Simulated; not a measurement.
# Structure of SrAl₂S₄

SrAl₂S₄, orthorhombic, space group Cccm (No. 66), with a = 5.917 Å, b = 10.367 Å and c = 10.415 Å. Cell and atoms were relaxed with PBEsol.

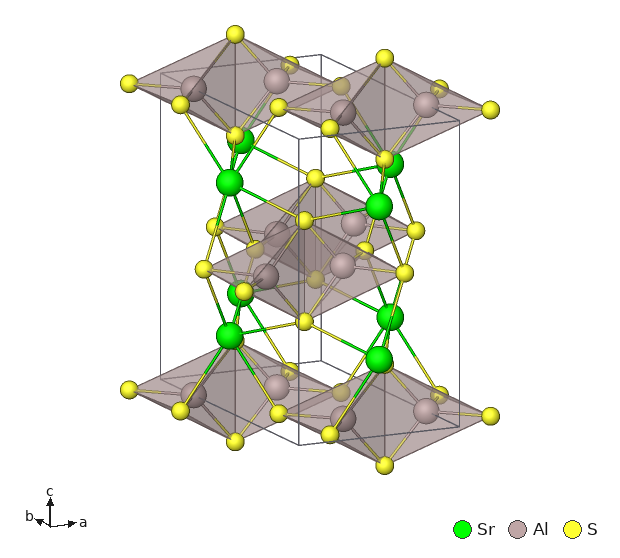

The Al atoms sit inside the shaded polyhedra. Thin lines mark the conventional cell. Atoms beyond the cell are drawn where they complete the neighbours of those inside.

Each Sr has eight S neighbours, 3.07–3.11 Å away, at the corners of a square antiprism. Each Al has four S neighbours, 2.25–2.29 Å away, at the corners of a distorted tetrahedron. The SrS₈ square antiprisms share edges and corners with one another. The AlS₄ tetrahedra share edges with one another. Each S is bound to two Al and two Sr. Taken together, the bonds run through the whole crystal in three dimensions.

With 4 formula units in a cell of 638.9 Å³ the density is 2.81 g/cm³. Whether SrAl₂S₄ takes this structure at room conditions isn't tested here.

Run time: 31 s on 4 threads of Arm Neoverse V2, shared host (cell relaxation, PBEsol, SrAl2S4, 14 atoms, k-mesh 6×6×3, cutoff 420 eV).
